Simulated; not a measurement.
# Preparing NaGaSi2O6 (C2/c) as a host crystal, part 3 of 4

Aim: the runs on the perfect crystal NaGaSi2O6 (C2/c) that a defect calculation needs first.

Plane-wave PAW DFT, PBEsol; relaxation of the host's cell and atoms; PAW set soft_1 (the session's first sound run).

So far. Step 3 (Dielectric tensors of the host): The principal values of the electronic dielectric tensor are 3.09, 3.09 and 3.12. The principal values of the static dielectric tensor are 7.91, 7.97 and 8.47.

## Step 6: Defect free supercell relaxed from its symmetric sites

This cell, the one that will hold the defects, is built from the relaxed host. Its coarser k-points can move the atoms a little, so it is relaxed from the symmetric sites, as the reference for the test of stability.

This step: plane-wave PAW DFT, PBEsol; relaxation of the defect-free supercell from its symmetric sites; PAW set soft_1.

pristine.symmetric/input.yaml

```yaml
crystal:
  lattice:
    - [4.7994392925, -4.358968134, 0.0080731487]
    - [4.7994392925, 4.358968134, 0.0080731487]
    - [-3.2362660724, 0.0, 10.0712826212]
  atoms:
    - { symbol: Na, position: [0.3001833713, 0.6998166287, 0.125] }
    - { symbol: Na, position: [0.6998166287, 0.3001833713, 0.375] }
    - { symbol: Ga, position: [0.9021128386, 0.0978871614, 0.125] }
    - { symbol: Ga, position: [0.0978871614, 0.9021128386, 0.375] }
    - { symbol: Si, position: [0.1991791802, 0.3822888168, 0.3652135993] }
    - { symbol: Si, position: [0.8008208198, 0.6177111832, 0.1347864007] }
    - { symbol: Si, position: [0.6177111832, 0.8008208198, 0.3847864007] }
    - { symbol: Si, position: [0.3822888168, 0.1991791802, 0.1152135993] }
    - { symbol: O, position: [0.6368127716, 0.6568295987, 0.4968328358] }
    - { symbol: O, position: [0.3431704013, 0.3631872284, 0.2531671642] }
    - { symbol: O, position: [0.3631872284, 0.3431704013, 0.0031671642] }
    - { symbol: O, position: [0.6568295987, 0.6368127716, 0.2468328358] }
    - { symbol: O, position: [0.3817026506, 0.9016666629, 0.3487811942] }
    - { symbol: O, position: [0.0983333371, 0.6182973494, 0.4012188058] }
    - { symbol: O, position: [0.6182973494, 0.0983333371, 0.1512188058] }
    - { symbol: O, position: [0.9016666629, 0.3817026506, 0.0987811942] }
    - { symbol: O, position: [0.9674506137, 0.8101023123, 0.1832069766] }
    - { symbol: O, position: [0.1898976877, 0.0325493863, 0.0667930234] }
    - { symbol: O, position: [0.0325493863, 0.1898976877, 0.3167930234] }
    - { symbol: O, position: [0.8101023123, 0.9674506137, 0.4332069766] }
    - { symbol: Na, position: [0.3001833713, 0.6998166287, 0.625] }
    - { symbol: Na, position: [0.6998166287, 0.3001833713, 0.875] }
    - { symbol: Ga, position: [0.9021128386, 0.0978871614, 0.625] }
    - { symbol: Ga, position: [0.0978871614, 0.9021128386, 0.875] }
    - { symbol: Si, position: [0.1991791802, 0.3822888168, 0.8652135993] }
    - { symbol: Si, position: [0.8008208198, 0.6177111832, 0.6347864007] }
    - { symbol: Si, position: [0.6177111832, 0.8008208198, 0.8847864007] }
    - { symbol: Si, position: [0.3822888168, 0.1991791802, 0.6152135993] }
    - { symbol: O, position: [0.6368127716, 0.6568295987, 0.9968328358] }
    - { symbol: O, position: [0.3431704013, 0.3631872284, 0.7531671642] }
    - { symbol: O, position: [0.3631872284, 0.3431704013, 0.5031671642] }
    - { symbol: O, position: [0.6568295987, 0.6368127716, 0.7468328358] }
    - { symbol: O, position: [0.3817026506, 0.9016666629, 0.8487811942] }
    - { symbol: O, position: [0.0983333371, 0.6182973494, 0.9012188058] }
    - { symbol: O, position: [0.6182973494, 0.0983333371, 0.6512188058] }
    - { symbol: O, position: [0.9016666629, 0.3817026506, 0.5987811942] }
    - { symbol: O, position: [0.9674506137, 0.8101023123, 0.6832069766] }
    - { symbol: O, position: [0.1898976877, 0.0325493863, 0.5667930234] }
    - { symbol: O, position: [0.0325493863, 0.1898976877, 0.8167930234] }
    - { symbol: O, position: [0.8101023123, 0.9674506137, 0.9332069766] }
basis:
  ecutwfc: 420
  xc_grid: 2
hamiltonian:
  xc: pbesol
  pseudopotentials: { kind: paw, paw: { folder: soft_1 }, xc_functional: pbe }
kpoints:
  mp_grid: { grid: [1, 1, 1] }
scf:
  occupations: { method: fermi_dirac, width: 0.01 }
  max_iter: 80
output:
  forces: true
relax:
  f_tol: 0.01
  max_steps: 60
  escape_saddle: false
checkpoint:
  write: "../pristine.symmetric.run"
  compress: false
  write_wavefunctions: false
  write_every: 100000
```

On the command line:

```console
$ dft run input.yaml --threads 4 --pin off --max-ram 15073MiB --backend cpu --events-out ev --progress --plain --runs-dir out
```

Numbers of over 12 decimals in the logs are rounded to 6 here.

Output:

```text
[...]
Crystal: 40 atoms, lattice volume = 421.622 Å³
Basis set: ecut = 420 eV, 8229 PW (Γ), exchange–correlation on 90×90×144 points (8 copies of the dense FFT grid, shifted against one another)
Bands: 172, of which v1, the nominal top of the filled ones, is band 132 counted from 1 (131 counted from 0)
Symmetry: 8 space group operations
[...]
k-points: 1
[...]
SCF iter   1: F=—  HF=-39363.547409 eV  |F-HF|=—  |Δ(HF+E_count)|=         —  Δρ=1.18e-1  dr2=4.48e1  ethr=3.10e-3  ⟨swp⟩=6.0  Hψ=747  notcnv=0  defer=5
[...]
SCF iter  10: F=-39347.756531 eV  HF=-39347.756531 eV  |F-HF|=7.96e-8  |Δ(HF+E_count)|=   3.23e-7  Δρ=6.44e-6  dr2=1.18e-7  ethr=9.47e-10  ⟨swp⟩=4.0  Hψ=505  notcnv=0
SCF 1 converged in 10 iterations: F = -39347.756531 eV  dr2 = 1.18e-7
[...]
relax step   1: F+E_penalty+E_count = -39347.75653123 eV  Δ(F+E_penalty+E_count) = +0.000e0 eV  max|allowed force component| = 9.638e-2 eV/Å  Δτ_max = 0.0000 Å  (10 SCF iters, dr2 threshold 2.50e-6 eV, accepted)
[...]
relax step   2: F+E_penalty+E_count = -39347.76917797 eV  Δ(F+E_penalty+E_count) = -1.265e-2 eV  max|allowed force component| = 5.365e-2 eV/Å  Δτ_max = 0.0116 Å  (5 SCF iters, dr2 threshold 5.81e-7 eV, accepted)
relax step   3: F+E_penalty+E_count = -39347.77504968 eV  Δ(F+E_penalty+E_count) = -5.872e-3 eV  max|allowed force component| = 2.645e-2 eV/Å  Δτ_max = 0.0135 Å  (6 SCF iters, dr2 threshold 1.80e-7 eV, accepted)
relax step   4: F+E_penalty+E_count = -39347.77541770 eV  Δ(F+E_penalty+E_count) = -3.680e-4 eV  max|allowed force component| = 1.509e-2 eV/Å  Δτ_max = 0.0018 Å  (5 SCF iters, dr2 threshold 1.70e-7 eV, accepted)
relax step   5: F+E_penalty+E_count = -39347.77582737 eV  Δ(F+E_penalty+E_count) = -4.097e-4 eV  max|allowed force component| = 1.468e-2 eV/Å  Δτ_max = 0.0063 Å  (6 SCF iters, accepted)
SCF iter   1: F=—  HF=-39347.775655 eV  |F-HF|=—  |Δ(HF+E_count)|=         —  Δρ=2.31e-4  dr2=1.49e-4  ethr=4.68e-7  ⟨swp⟩=2.0  Hψ=326  notcnv=0  defer=36
[...]
SCF iter   5: F=-39347.775963 eV  HF=-39347.775963 eV  |F-HF|=4.55e-9  |Δ(HF+E_count)|=   7.74e-8  Δρ=2.54e-6  dr2=2.05e-8  ethr=3.79e-11  ⟨swp⟩=4.0  Hψ=541  notcnv=0
SCF 6 converged in 5 iterations: F = -39347.775963 eV  dr2 = 2.05e-8
relax step   6: F+E_penalty+E_count = -39347.77596285 eV  Δ(F+E_penalty+E_count) = -1.355e-4 eV  max|allowed force component| = 9.285e-3 eV/Å  Δτ_max = 0.0022 Å  (5 SCF iters, accepted)
SCF converged after 5 iterations
Free energy (F): -39347.775963 eV
[...]
Internal energy: -39347.775963 eV  (E = F + TS)
E sigma→0 (E₀):  -39347.775963 eV
Fermi energy:    7.781723 eV
[...]
--- Forces (eV/Å), atoms counted from 1 ---
  atom   1  Na    -0.00000000     0.00163460     0.00000000
  atom   2  Na    -0.00000000    -0.00163460    -0.00000000
  atom   3  Ga     0.00000000    -0.00469603    -0.00000000
  atom   4  Ga    -0.00000000     0.00469603     0.00000000
  atom   5  Si    -0.00928500    -0.00235928     0.00104310
  atom   6  Si     0.00928500     0.00235928    -0.00104310
  atom   7  Si     0.00928500    -0.00235928    -0.00104310
  atom   8  Si    -0.00928500     0.00235928     0.00104310
  atom   9  O     -0.00237831    -0.00016450     0.00229623
  atom  10  O      0.00237831    -0.00016450    -0.00229623
  atom  11  O      0.00237831     0.00016450    -0.00229623
  atom  12  O     -0.00237831     0.00016450     0.00229623
  atom  13  O     -0.00189511     0.00248424     0.00103118
  atom  14  O      0.00189511     0.00248424    -0.00103118
  atom  15  O      0.00189511    -0.00248424    -0.00103118
  atom  16  O     -0.00189511    -0.00248424     0.00103118
  atom  17  O     -0.00577618    -0.00186376    -0.00152277
  atom  18  O      0.00577618    -0.00186376     0.00152277
  atom  19  O      0.00577618     0.00186376     0.00152277
  atom  20  O     -0.00577618     0.00186376    -0.00152277
  atom  21  Na    -0.00000000     0.00163460     0.00000000
  atom  22  Na    -0.00000000    -0.00163460    -0.00000000
  atom  23  Ga    -0.00000000    -0.00469603    -0.00000000
  atom  24  Ga     0.00000000     0.00469603     0.00000000
  atom  25  Si    -0.00928500    -0.00235928     0.00104310
  atom  26  Si     0.00928500     0.00235928    -0.00104310
  atom  27  Si     0.00928500    -0.00235928    -0.00104310
  atom  28  Si    -0.00928500     0.00235928     0.00104310
  atom  29  O     -0.00237831    -0.00016450     0.00229623
  atom  30  O      0.00237831    -0.00016450    -0.00229623
  atom  31  O      0.00237831     0.00016450    -0.00229623
  atom  32  O     -0.00237831     0.00016450     0.00229623
  atom  33  O     -0.00189511     0.00248424     0.00103118
  atom  34  O      0.00189511     0.00248424    -0.00103118
  atom  35  O      0.00189511    -0.00248424    -0.00103118
  atom  36  O     -0.00189511    -0.00248424     0.00103118
  atom  37  O     -0.00577618    -0.00186376    -0.00152277
  atom  38  O      0.00577618    -0.00186376     0.00152277
  atom  39  O      0.00577618     0.00186376     0.00152277
  atom  40  O     -0.00577618     0.00186376    -0.00152277
  max |Σ_I F_I| component: 2.60e-18 eV/Å
--- Relaxed structure (6 steps of the walk, 6 accepted, 0 SCFs on fresh bases) ---
  F+E_penalty+E_count = -39347.77596285 eV   max|allowed force component| = 9.285e-3 eV/Å
  atoms:
    - { symbol: Na, position: [0.300855, 0.699145, 0.125] }
    - { symbol: Na, position: [0.699145, 0.300855, 0.375] }
    - { symbol: Ga, position: [0.901993, 0.098007, 0.125] }
    - { symbol: Ga, position: [0.098007, 0.901993, 0.375] }
    - { symbol: Si, position: [0.198836, 0.382043, 0.363035] }
    - { symbol: Si, position: [0.801164, 0.617957, 0.136965] }
    - { symbol: Si, position: [0.617957, 0.801164, 0.386965] }
    - { symbol: Si, position: [0.382043, 0.198836, 0.113035] }
    - { symbol: O, position: [0.636464, 0.659023, 0.499850] }
    - { symbol: O, position: [0.340977, 0.363536, 0.250150] }
    - { symbol: O, position: [0.363536, 0.340977, 0.000150] }
    - { symbol: O, position: [0.659023, 0.636464, 0.249850] }
    - { symbol: O, position: [0.381677, 0.899987, 0.349589] }
    - { symbol: O, position: [0.100013, 0.618323, 0.400411] }
    - { symbol: O, position: [0.618323, 0.100013, 0.150411] }
    - { symbol: O, position: [0.899987, 0.381677, 0.099589] }
    - { symbol: O, position: [0.967036, 0.811243, 0.184340] }
    - { symbol: O, position: [0.188757, 0.032964, 0.065660] }
    - { symbol: O, position: [0.032964, 0.188757, 0.315660] }
    - { symbol: O, position: [0.811243, 0.967036, 0.434340] }
    - { symbol: Na, position: [0.300855, 0.699145, 0.625] }
    - { symbol: Na, position: [0.699145, 0.300855, 0.875000] }
    - { symbol: Ga, position: [0.901993, 0.098007, 0.625] }
    - { symbol: Ga, position: [0.098007, 0.901993, 0.875000] }
    - { symbol: Si, position: [0.198836, 0.382043, 0.863035] }
    - { symbol: Si, position: [0.801164, 0.617957, 0.636965] }
    - { symbol: Si, position: [0.617957, 0.801164, 0.886965] }
    - { symbol: Si, position: [0.382043, 0.198836, 0.613035] }
    - { symbol: O, position: [0.636464, 0.659023, 0.999850] }
    - { symbol: O, position: [0.340977, 0.363536, 0.750150] }
    - { symbol: O, position: [0.363536, 0.340977, 0.500150] }
    - { symbol: O, position: [0.659023, 0.636464, 0.749850] }
    - { symbol: O, position: [0.381677, 0.899987, 0.849589] }
    - { symbol: O, position: [0.100013, 0.618323, 0.900411] }
    - { symbol: O, position: [0.618323, 0.100013, 0.650411] }
    - { symbol: O, position: [0.899987, 0.381677, 0.599589] }
    - { symbol: O, position: [0.967036, 0.811243, 0.684340] }
    - { symbol: O, position: [0.188757, 0.032964, 0.565660] }
    - { symbol: O, position: [0.032964, 0.188757, 0.815660] }
    - { symbol: O, position: [0.811243, 0.967036, 0.934340] }
```

Wall time 9.4 s (4 threads of Arm Neoverse V1, shared host); peak memory 0.56 GiB.

Relaxation path:

```csv
step,energy less that of the first step (eV),largest force component (eV/Å)
1,0.0000,0.0964
2,-0.0126,0.0536
3,-0.0185,0.0265
4,-0.0189,0.0151
5,-0.0193,0.0147
6,-0.0194,0.0093
```

Forces are held to the 8 operations that the run works with; a distortion that breaks them can't arise in this run.

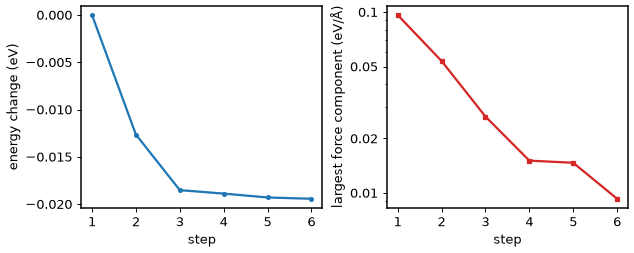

Energy and largest force along the relaxation.

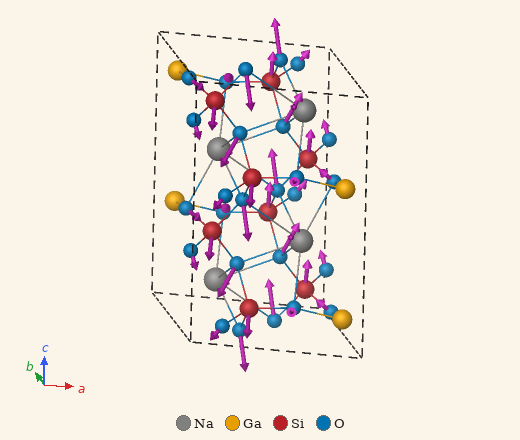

Displacements in the relaxation, exaggerated; the longest in the cell stands for 0.03 Å. Some periodic images of atoms are drawn too.

The atoms that moved most (Å):

```csv
atom,dx,dy,dz,length
O31,0.001,-0.011,-0.030,0.032
O30,0.001,0.011,-0.030,0.032
O29,-0.001,0.011,0.030,0.032
O32,-0.001,-0.011,0.030,0.032
O9,-0.001,0.011,0.030,0.032
O11,0.001,-0.011,-0.030,0.032
O12,-0.001,-0.011,0.030,0.032
O10,0.001,0.011,-0.030,0.032
```

Final coordinates:

```xyz
40
Lattice="4.7994 -4.3590 0.0081 4.7994 4.3590 0.0081 -3.2363 0.0000 10.0713" Properties=species:S:1:pos:R:3 pbc="T T T"
Na    4.3949    1.7361    1.2670
Na    3.5858   -1.7361    3.7848
Ga    4.3949   -3.5045    1.2670
Ga    3.5858    3.5045    3.7848
Si    1.6130    0.7986    3.6609
Si    6.3677   -0.7986    1.3909
Si    5.5587    0.7986    3.9087
Si    2.4221   -0.7986    1.1431
O     4.6000    0.0983    5.0446
O     2.5717    0.0983    2.5250
O     3.3808   -0.0983    0.0072
O     5.4090   -0.0983    2.5268
O     5.0199    2.2593    3.5312
O     2.1518    2.2593    4.0385
O     2.9608   -2.2593    1.5206
O     5.8290   -2.2593    1.0133
O     7.9382   -0.6791    1.8709
O     0.8516   -0.6791    0.6631
O     0.0426    0.6791    3.1809
O     7.1291    0.6791    4.3887
Na    2.7768    1.7361    6.3026
Na    1.9677   -1.7361    8.8204
Ga    2.7768   -3.5045    6.3026
Ga    1.9677    3.5045    8.8204
Si   -0.0051    0.7986    8.6966
Si    4.7496   -0.7986    6.4265
Si    3.9405    0.7986    8.9443
Si    0.8039   -0.7986    6.1787
O     2.9818    0.0983   10.0802
O     0.9536    0.0983    7.5607
O     1.7626   -0.0983    5.0428
O     3.7909   -0.0983    7.5624
O     3.4018    2.2593    8.5668
O     0.5336    2.2593    9.0741
O     1.3427   -2.2593    6.5563
O     4.2108   -2.2593    6.0490
O     6.3200   -0.6791    6.9065
O    -0.7665   -0.6791    5.6987
O    -1.5756    0.6791    8.2165
O     5.5110    0.6791    9.4244
```

The relaxation ends 0.5 meV an atom lower, with a largest force component of 0.0093 eV/Å.

(Part 3 of 4 ends here.)

[Logs are printed without paths, hosts, clocks, repeated set-up lines and the standing remarks that a program may print on its own settings, such as how far it seeks lower states.]

[Hosts, paths, dates, database ids (printed as entryN), source tags and the programs' standing remarks are cut or masked in the printed files.]

[Runs of the host that timed out are not shown.]

[For some hosts the program warned that the k-mesh of the response run may be too coarse for force constants and the static dielectric constant; such warnings are not always shown.]
